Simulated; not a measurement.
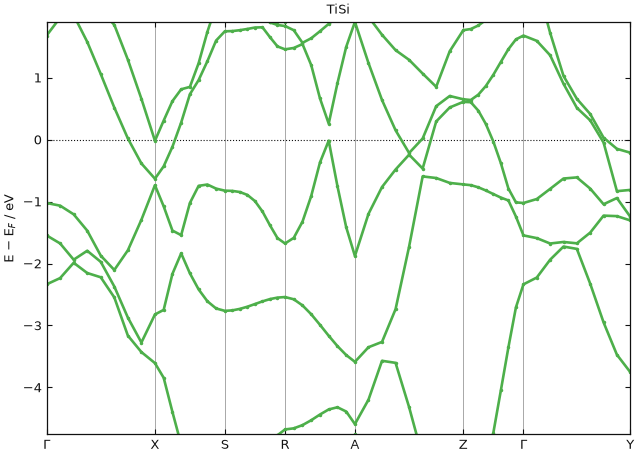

Band structure. Energies are counted from the Fermi level. The path runs straight from each named point to the next.

The input:

```yaml
crystal:
  lattice:
    - [3.798949, 0.0, 0.0]
    - [0.0, 1.806697, 2.139481]
    - [0.0, -1.806697, 2.139481]
  atoms:
    - { symbol: Ti, position: [0.0, 0.044836, 0.044836] }
    - { symbol: Si, position: [0.5, 0.556664, 0.556664] }
kpoints:
  mp_grid: { grid: [7, 10, 10] }
  band_path:
    path:
      - [0.0, 0.0, 0.0]
      - [0.0, 0.428276372, -0.428276372]
      - [0.0, 0.0, -0.5]
      - [-0.5, 0.0, -0.5]
      - [-0.5, 0.428276372, -0.428276372]
      - [-0.5, 0.0, 0.0]
      - [0.0, 0.0, 0.0]
      - [0.0, -0.5, -0.5]
    npoints: 8
scf:
  occupations: { method: fermi_dirac, width: 0.05 }
hamiltonian:
  xc: pbesol
  pseudopotentials: { kind: all_electron, lapw: { basis_error: 0.001 } }
output:
  forces: true
  stress: true
  eigenvalues: true
```

System: TiSi, space group Amm2 (No. 38), 2 atoms in the primitive cell.

Computed with an electronic-structure code: PBEsol, all-electron LAPW, no spin polarisation, no spin-orbit coupling, 7×10×10 k mesh, Fermi-Dirac smearing of 0.05 eV.

Is there a gap at the Fermi level?

A metal: bands cross the Fermi level along this path.

The cell is at −4 GPa in this functional. The cell comes from a database of computed structures, and whether it is the stable form of this composition wasn't checked. Bands are joined in order of energy, so crossings between the computed points show as kinks or gaps. In reduced coordinates of the cell that was run, X is (0, 0.428, −0.428), S is (0, 0, −0.5), R is (−0.5, 0, −0.5), A is (−0.5, 0.428, −0.428), Z is (−0.5, 0, 0) and Y is (0, −0.5, −0.5).

Run time: the PBEsol band structure behind this (2 atoms in its input) took 53 s (wall time) on one thread of Intel Xeon at 2.5 GHz (Skylake/Cascade Lake), with a peak memory of 0.37 GiB. Command: `dft run input.yaml --threads 1 --pin off --max-ram 3072MiB --backend cpu --events-out ev --progress --plain --runs-dir out`. The host was shared, and the program was a development build.
